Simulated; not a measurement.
# Molecular dynamics of CH₉N₃Sn (part 1 of 3)

System: CH₉N₃Sn, SMILES [CH3][Sn]([NH2])([NH2])[NH2].
Method: RKS revPBE-d3bjatm/def2-SVP.

The geometry comes from this level: PBE0-D4/def2-TZVP. Figures and captions count atoms from 1; the log counts them from 0 in places.

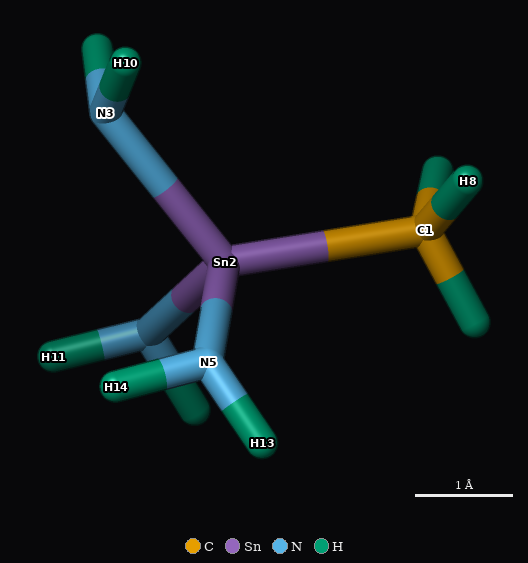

Figure 1. The input geometry (stick view, seen at a tilt; atoms are numbered from 1 in the order of the input). Sticks mark near contacts. Bond lengths as drawn: C–H 1.09 Å, C–Sn 2.13 Å, H–N 1.01 Å and N–Sn 2.02 to 2.03 Å.

Summary

| quantity | value |
| --- | --- |
| outcome | finished |
| mean temperature over the second half | 1004 K |
| trajectory | 50 steps, 25 fs |
| ensemble | nve |
| temperature in the input | 1500 K |
| time step | 0.5 fs |
| potential energy (last step) | −11480.5692 eV |
| mean-field energy (last step) | −11479.9024 eV |
| dispersion energy (last step) | −0.6668 eV |
| SCF solution under orbital rotations (last step) | stable |
| largest force (length of the vector) (last step) | 2.171 eV/Å |
| dipole moment (last step) | 1.45 D |
| hardware | 4 threads of Intel Xeon, 15 GiB of memory available, shared host |
| wall time | 53 s (CPU time 3.2 min) |
| peak memory | 0.2 GiB |

Notes

So short a trajectory is not equilibrated.

Input
```yaml
crystal:
  periodic: [false, false, false]
  atoms:
    - {symbol: C, position_ang: [-1.572367, 1.220469, -0.028519]}
    - {symbol: Sn, position_ang: [0.125307, -0.068476, 0.028685]}
    - {symbol: N, position_ang: [1.666826, 0.318342, 1.271885]}
    - {symbol: N, position_ang: [-0.491778, -1.867779, 0.734858]}
    - {symbol: N, position_ang: [1.049669, 0.050905, -1.773540]}
    - {symbol: H, position_ang: [-2.284028, 0.873449, -0.779001]}
    - {symbol: H, position_ang: [-2.061412, 1.227448, 0.945445]}
    - {symbol: H, position_ang: [-1.257252, 2.232311, -0.282877]}
    - {symbol: H, position_ang: [1.429254, 0.289222, 2.254139]}
    - {symbol: H, position_ang: [2.148250, 1.187172, 1.083532]}
    - {symbol: H, position_ang: [0.235906, -2.570724, 0.748825]}
    - {symbol: H, position_ang: [-1.296269, -2.261085, 0.264821]}
    - {symbol: H, position_ang: [0.449660, -0.092768, -2.574887]}
    - {symbol: H, position_ang: [1.845234, -0.567687, -1.864464]}
basis:
  gaussian: {orbitals: def2-SVP}
hamiltonian: {xc: {name: revPBE}, dispersion: d3bjatm}
md: {timestep: 0.5 fs, n_steps: 50, ensemble: nve, temperature: 1500, initial_velocities: maxwell_boltzmann, seed: 503}
```

Run as:
```bash
dft run in.yaml --threads 4 --pin off --events-out ev --progress --plain --max-ram 11315MiB
```

Log
```
Functional definition: revPBE
  name "revPBE"
  cite "Zhang & Yang, Phys. Rev. Lett. 80, 890 (1998) doi:10.1103/PhysRevLett.80.890"
  cite "Perdew, Burke & Ernzerhof, Phys. Rev. Lett. 77, 3865 (1996) doi:10.1103/PhysRevLett.77.3865"
  parameter kappa = 1.245
  parameter beta = 0.06672455060314922
  exchange = pbe_x(kappa = kappa, mu = beta*pi^2/3)
  correlation = pbe_c(beta = beta)
1487 factors; their error is unknown
mean field evaluation 1: about -11453.4268 eV, gradient 1.1e2 eV
mean field evaluation 2: about -11390.2165 eV, gradient 1.8e2 eV
mean field evaluation 4: about -11479.4218 eV, gradient 2.1e1 eV
mean field evaluation 8: about -11480.5166 eV, gradient 3.5e-1 eV
mean field evaluation 16: about -11480.4621 eV, gradient 5.0e-4 eV
mean field -11480.46210572 eV, -421.8992006487 hartree, gradient 4.1e-5 eV, S^2 0.000000; 0 other end points of the search recorded, 0 dependent functions left out
the calculation of the forces begins
reference -11480.46216242 eV, -421.8992027321 hartree; 29, 29 occupied and 98, 98 virtual orbitals, 1487 factors
md step     0: t =     0.00 fs  T =  1500.0 K  F+E_penalty+E_count = -11481.14144424 eV  E_kin = 2.326680 eV  conserved = -11478.81476426 eV  (30 SCF iters)
these checks for a lower state are left out or cut short: starts, cluster_reference, orbital_swaps, neighbouring_geometries, increment
1487 factors; their error is unknown
mean field -11480.42705211 eV, -421.8979124520 hartree, gradient 2.5e-5 eV, S^2 0.000000; 0 other end points of the search recorded, 0 dependent functions left out
the calculation of the forces begins
reference -11480.42710873 eV, -421.8979145329 hartree; 29, 29 occupied and 98, 98 virtual orbitals, 1487 factors
md step     1: t =     0.50 fs  T =  1478.4 K  F+E_penalty+E_count = -11481.10705505 eV  E_kin = 2.293249 eV  conserved = -11478.81380568 eV  (30 SCF iters, 3 dispersion substeps)
[... from here on the SCF iterations and repeated set-up lines of each step are left out, up to the last step ...]
md step     2: t =     1.00 fs  T =  1387.9 K  F+E_penalty+E_count = -11480.96280167 eV  E_kin = 2.152800 eV  conserved = -11478.81000192 eV  (29 SCF iters, 3 dispersion substeps)
md step     3: t =     1.50 fs  T =  1263.6 K  F+E_penalty+E_count = -11480.76569176 eV  E_kin = 1.959998 eV  conserved = -11478.80569387 eV  (29 SCF iters, 3 dispersion substeps)
md step     4: t =     2.00 fs  T =  1146.0 K  F+E_penalty+E_count = -11480.58090845 eV  E_kin = 1.777594 eV  conserved = -11478.80331439 eV  (31 SCF iters, 3 dispersion substeps)
md step     5: t =     2.50 fs  T =  1059.0 K  F+E_penalty+E_count = -11480.44603811 eV  E_kin = 1.642664 eV  conserved = -11478.80337453 eV  (31 SCF iters, 3 dispersion substeps)
md step     6: t =     3.00 fs  T =  1004.5 K  F+E_penalty+E_count = -11480.36252174 eV  E_kin = 1.558064 eV  conserved = -11478.80445728 eV  (31 SCF iters, 3 dispersion substeps)
md step     7: t =     3.50 fs  T =   973.1 K  F+E_penalty+E_count = -11480.31460569 eV  E_kin = 1.509384 eV  conserved = -11478.80522169 eV  (31 SCF iters, 3 dispersion substeps)
md step     8: t =     4.00 fs  T =   956.4 K  F+E_penalty+E_count = -11480.28897065 eV  E_kin = 1.483442 eV  conserved = -11478.80552910 eV  (31 SCF iters, 3 dispersion substeps)
md step     9: t =     4.50 fs  T =   949.2 K  F+E_penalty+E_count = -11480.27829894 eV  E_kin = 1.472391 eV  conserved = -11478.80590840 eV  (31 SCF iters, 3 dispersion substeps)
md step    10: t =     5.00 fs  T =   946.5 K  F+E_penalty+E_count = -11480.27477278 eV  E_kin = 1.468071 eV  conserved = -11478.80670191 eV  (30 SCF iters, 3 dispersion substeps)
md step    11: t =     5.50 fs  T =   939.9 K  F+E_penalty+E_count = -11480.26563622 eV  E_kin = 1.457965 eV  conserved = -11478.80767100 eV  (30 SCF iters, 3 dispersion substeps)
md step    12: t =     6.00 fs  T =   921.2 K  F+E_penalty+E_count = -11480.23699161 eV  E_kin = 1.428920 eV  conserved = -11478.80807132 eV  (30 SCF iters, 3 dispersion substeps)
md step    13: t =     6.50 fs  T =   888.1 K  F+E_penalty+E_count = -11480.18469330 eV  E_kin = 1.377539 eV  conserved = -11478.80715391 eV  (30 SCF iters, 3 dispersion substeps)
md step    14: t =     7.00 fs  T =   850.7 K  F+E_penalty+E_count = -11480.12457282 eV  E_kin = 1.319584 eV  conserved = -11478.80498899 eV  (30 SCF iters, 3 dispersion substeps)
md step    15: t =     7.50 fs  T =   829.9 K  F+E_penalty+E_count = -11480.09016832 eV  E_kin = 1.287255 eV  conserved = -11478.80291285 eV  (30 SCF iters, 3 dispersion substeps)
md step    16: t =     8.00 fs  T =   844.5 K  F+E_penalty+E_count = -11480.11259721 eV  E_kin = 1.309942 eV  conserved = -11478.80265535 eV  (30 SCF iters, 3 dispersion substeps)
md step    17: t =     8.50 fs  T =   896.8 K  F+E_penalty+E_count = -11480.19569393 eV  E_kin = 1.391012 eV  conserved = -11478.80468201 eV  (30 SCF iters, 3 dispersion substeps)
md step    18: t =     9.00 fs  T =   968.1 K  F+E_penalty+E_count = -11480.30938196 eV  E_kin = 1.501613 eV  conserved = -11478.80776875 eV  (31 SCF iters, 3 dispersion substeps)
md step    19: t =     9.50 fs  T =  1029.7 K  F+E_penalty+E_count = -11480.40736390 eV  E_kin = 1.597163 eV  conserved = -11478.81020123 eV  (30 SCF iters, 3 dispersion substeps)
md step    20: t =    10.00 fs  T =  1058.6 K  F+E_penalty+E_count = -11480.45291384 eV  E_kin = 1.642036 eV  conserved = -11478.81087816 eV  (30 SCF iters, 3 dispersion substeps)
md step    21: t =    10.50 fs  T =  1048.7 K  F+E_penalty+E_count = -11480.43625617 eV  E_kin = 1.626684 eV  conserved = -11478.80957246 eV  (30 SCF iters, 3 dispersion substeps)
md step    22: t =    11.00 fs  T =  1012.8 K  F+E_penalty+E_count = -11480.37797406 eV  E_kin = 1.570933 eV  conserved = -11478.80704064 eV  (30 SCF iters, 3 dispersion substeps)
md step    23: t =    11.50 fs  T =   974.6 K  F+E_penalty+E_count = -11480.31671541 eV  E_kin = 1.511779 eV  conserved = -11478.80493639 eV  (31 SCF iters, 3 dispersion substeps)
md step    24: t =    12.00 fs  T =   953.9 K  F+E_penalty+E_count = -11480.28431771 eV  E_kin = 1.479687 eV  conserved = -11478.80463118 eV  (31 SCF iters, 3 dispersion substeps)
md step    25: t =    12.50 fs  T =   954.2 K  F+E_penalty+E_count = -11480.28593118 eV  E_kin = 1.480096 eV  conserved = -11478.80583546 eV  (31 SCF iters, 3 dispersion substeps)
md step    26: t =    13.00 fs  T =   964.8 K  F+E_penalty+E_count = -11480.30365121 eV  E_kin = 1.496529 eV  conserved = -11478.80712238 eV  (31 SCF iters, 3 dispersion substeps)
md step    27: t =    13.50 fs  T =   972.9 K  F+E_penalty+E_count = -11480.31661712 eV  E_kin = 1.509010 eV  conserved = -11478.80760730 eV  (30 SCF iters, 3 dispersion substeps)
md step    28: t =    14.00 fs  T =   971.7 K  F+E_penalty+E_count = -11480.31468331 eV  E_kin = 1.507207 eV  conserved = -11478.80747658 eV  (31 SCF iters, 3 dispersion substeps)
md step    29: t =    14.50 fs  T =   960.5 K  F+E_penalty+E_count = -11480.29713531 eV  E_kin = 1.489836 eV  conserved = -11478.80729886 eV  (31 SCF iters, 3 dispersion substeps)
md step    30: t =    15.00 fs  T =   939.9 K  F+E_penalty+E_count = -11480.26522077 eV  E_kin = 1.457905 eV  conserved = -11478.80731558 eV  (31 SCF iters, 3 dispersion substeps)
md step    31: t =    15.50 fs  T =   910.0 K  F+E_penalty+E_count = -11480.21882305 eV  E_kin = 1.411585 eV  conserved = -11478.80723781 eV  (31 SCF iters, 3 dispersion substeps)
md step    32: t =    16.00 fs  T =   872.9 K  F+E_penalty+E_count = -11480.16056003 eV  E_kin = 1.354046 eV  conserved = -11478.80651410 eV  (30 SCF iters, 3 dispersion substeps)
md step    33: t =    16.50 fs  T =   837.0 K  F+E_penalty+E_count = -11480.10327984 eV  E_kin = 1.298335 eV  conserved = -11478.80494459 eV  (30 SCF iters, 3 dispersion substeps)
md step    34: t =    17.00 fs  T =   818.0 K  F+E_penalty+E_count = -11480.07198909 eV  E_kin = 1.268766 eV  conserved = -11478.80322300 eV  (31 SCF iters, 3 dispersion substeps)
md step    35: t =    17.50 fs  T =   831.8 K  F+E_penalty+E_count = -11480.09294057 eV  E_kin = 1.290267 eV  conserved = -11478.80267387 eV  (31 SCF iters, 3 dispersion substeps)
md step    36: t =    18.00 fs  T =   883.4 K  F+E_penalty+E_count = -11480.17433829 eV  E_kin = 1.370260 eV  conserved = -11478.80407868 eV  (33 SCF iters, 3 dispersion substeps)
md step    37: t =    18.50 fs  T =   959.6 K  F+E_penalty+E_count = -11480.29527080 eV  E_kin = 1.488443 eV  conserved = -11478.80682797 eV  (33 SCF iters, 3 dispersion substeps)
md step    38: t =    19.00 fs  T =  1034.8 K  F+E_penalty+E_count = -11480.41459563 eV  E_kin = 1.605143 eV  conserved = -11478.80945236 eV  (32 SCF iters, 3 dispersion substeps)
md step    39: t =    19.50 fs  T =  1084.3 K  F+E_penalty+E_count = -11480.49260164 eV  E_kin = 1.681810 eV  conserved = -11478.81079143 eV  (30 SCF iters, 3 dispersion substeps)
md step    40: t =    20.00 fs  T =  1095.0 K  F+E_penalty+E_count = -11480.50900868 eV  E_kin = 1.698542 eV  conserved = -11478.81046649 eV  (30 SCF iters, 3 dispersion substeps)
md step    41: t =    20.50 fs  T =  1070.9 K  F+E_penalty+E_count = -11480.46965409 eV  E_kin = 1.661056 eV  conserved = -11478.80859836 eV  (31 SCF iters, 3 dispersion substeps)
md step    42: t =    21.00 fs  T =  1030.8 K  F+E_penalty+E_count = -11480.40460026 eV  E_kin = 1.598879 eV  conserved = -11478.80572082 eV  (30 SCF iters, 3 dispersion substeps)
md step    43: t =    21.50 fs  T =  1002.8 K  F+E_penalty+E_count = -11480.35856702 eV  E_kin = 1.555391 eV  conserved = -11478.80317638 eV  (31 SCF iters, 3 dispersion substeps)
md step    44: t =    22.00 fs  T =  1010.2 K  F+E_penalty+E_count = -11480.36974668 eV  E_kin = 1.567013 eV  conserved = -11478.80273346 eV  (30 SCF iters, 3 dispersion substeps)
md step    45: t =    22.50 fs  T =  1057.0 K  F+E_penalty+E_count = -11480.44435601 eV  E_kin = 1.639513 eV  conserved = -11478.80484253 eV  (31 SCF iters, 3 dispersion substeps)
md step    46: t =    23.00 fs  T =  1123.5 K  F+E_penalty+E_count = -11480.55062277 eV  E_kin = 1.742704 eV  conserved = -11478.80791912 eV  (31 SCF iters, 3 dispersion substeps)
md step    47: t =    23.50 fs  T =  1180.5 K  F+E_penalty+E_count = -11480.64112202 eV  E_kin = 1.831044 eV  conserved = -11478.81007798 eV  (31 SCF iters, 3 dispersion substeps)
md step    48: t =    24.00 fs  T =  1205.4 K  F+E_penalty+E_count = -11480.68039397 eV  E_kin = 1.869651 eV  conserved = -11478.81074275 eV  (31 SCF iters, 3 dispersion substeps)
md step    49: t =    24.50 fs  T =  1189.3 K  F+E_penalty+E_count = -11480.65513725 eV  E_kin = 1.844767 eV  conserved = -11478.81037065 eV  (31 SCF iters, 3 dispersion substeps)
these checks for a lower state are left out or cut short: starts, cluster_reference, orbital_swaps, neighbouring_geometries, increment
1487 factors; their error is unknown
mean field -11479.90237243 eV, -421.8786308296 hartree, gradient 1.6e-5 eV, S^2 0.000000; 0 other end points of the search recorded, 0 dependent functions left out
the calculation of the forces begins
reference -11479.90242828 eV, -421.8786328819 hartree; 29, 29 occupied and 98, 98 virtual orbitals, 1487 factors
1487 factors; their error is unknown
mean field evaluation 416: about -11454.3401 eV, gradient 1.1e2 eV
mean field -11479.90237243 eV, -421.8786308296 hartree, gradient 1.7e-5 eV, S^2 0.000000; 1 other end points of the search recorded, 0 dependent functions left out
the calculation of the forces begins
reference -11479.90242828 eV, -421.8786328819 hartree; 29, 29 occupied and 98, 98 virtual orbitals, 1487 factors
md step    50: t =    25.00 fs  T =  1134.5 K  F+E_penalty+E_count = -11480.56913538 eV  E_kin = 1.759683 eV  conserved = -11478.80945264 eV  (31 SCF iters, 3 dispersion substeps)
```

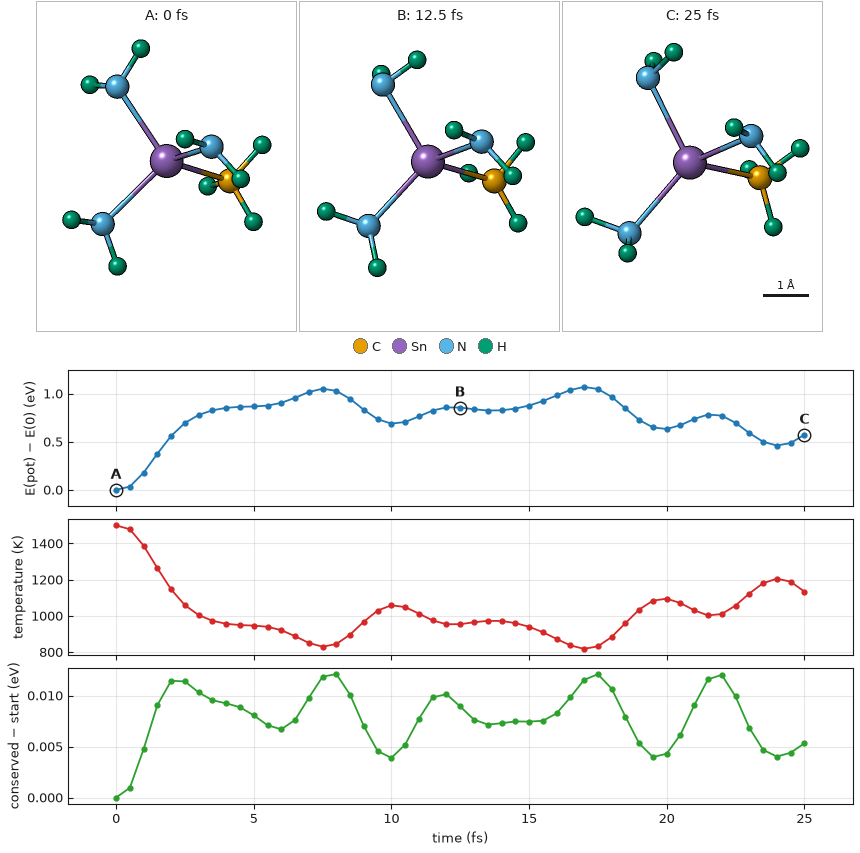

Figure 2. Frames of the molecular dynamics (ball-and-stick, seen at a tilt) above the curves, on which the letters mark them. The trajectory kept here has 51 frames over 25 fs. The temperature starts at 1500 K, ranges from 818 to 1500 K and averages 1004 K over the second half. The potential energy ends 0.572 eV above its first value. The conserved quantity stays within 0.012 eV. After an unweighted best fit of the last frame on the first, the root-mean-square displacement is 0.53 Å, and H11 has moved furthest (0.99 Å).

```
Total energy: -11480.56919123 eV, -421.9031359683 hartree
Atom 0 at    -1.468690     1.298752    -0.152540 Å, force    -1.767940     1.211121     0.238890 eV/Å
Atom 1 at     0.124935    -0.146963     0.055606 Å, force     0.901582     1.130510     0.067599 eV/Å
Atom 2 at     1.793286     0.479459     1.237348 Å, force     0.510231     0.058497    -1.189207 eV/Å
Atom 3 at    -0.745898    -1.930949     0.760837 Å, force     0.896309    -0.839382     0.862533 eV/Å
Atom 4 at     1.032567     0.433186    -1.806519 Å, force     0.339979    -1.470408    -1.140305 eV/Å
Atom 5 at    -2.364744     0.776616    -0.660930 Å, force     0.995792     0.620154     0.422031 eV/Å
Atom 6 at    -1.915109     1.763665     0.827191 Å, force     0.837976    -0.817432    -1.249483 eV/Å
Atom 7 at    -1.110748     2.180132    -0.803818 Å, force    -0.324237    -1.115953     0.637541 eV/Å
Atom 8 at     1.468990     1.225745     1.886864 Å, force     0.365941    -0.050299    -0.488246 eV/Å
Atom 9 at     2.459703     0.896514     0.479432 Å, force    -1.378099    -0.374945     1.634606 eV/Å
Atom 10 at    -0.242111    -2.282464     1.655034 Å, force    -0.605713     0.687796    -1.518915 eV/Å
Atom 11 at    -0.519577    -2.656154     0.046946 Å, force    -0.117927     0.074707     0.315499 eV/Å
Atom 12 at     0.383202     0.181953    -2.595986 Å, force    -0.005539     0.402414     0.526116 eV/Å
Atom 13 at     1.869793    -0.131374    -2.154704 Å, force    -0.648357     0.483219     0.881339 eV/Å
Dipole moment:    -0.004837    -0.198929    -0.226346 e Å
```

Trajectory as extended XYZ (Å, eV, eV/Å), 33 of the 51 frames kept, from step=0 to step=50
```
14
Properties=species:S:1:pos:R:3:forces:R:3 step=0 time_fs=0.0 energy=-11481.14144 temperature=1500.0
C    -1.5724    1.2205   -0.0285    0.0172  -0.0205  -0.0050
Sn    0.1253   -0.0685    0.0287   -0.2750   0.1377  -0.0637
N     1.6668    0.3183    1.2719    0.5257  -0.4476  -0.0207
N    -0.4918   -1.8678    0.7349   -0.2260   0.0139   0.6744
N     1.0497    0.0509   -1.7735    0.2741   0.6396  -0.1447
H    -2.2840    0.8734   -0.7790   -0.3821  -0.1813  -0.3990
H    -2.0614    1.2274    0.9454   -0.2616   0.0032   0.5146
H    -1.2573    2.2323   -0.2829    0.1648   0.5364  -0.1362
H     1.4293    0.2892    2.2541   -0.1755   0.0110   0.6426
H     2.1482    1.1872    1.0835    0.2878   0.5904  -0.1122
H     0.2359   -2.5707    0.7488    0.4812  -0.4658  -0.0283
H    -1.2963   -2.2611    0.2648   -0.5266  -0.2617  -0.3344
H     0.4497   -0.0928   -2.5749   -0.4074  -0.1169  -0.5271
H     1.8452   -0.5677   -1.8645    0.5033  -0.4384  -0.0601
```
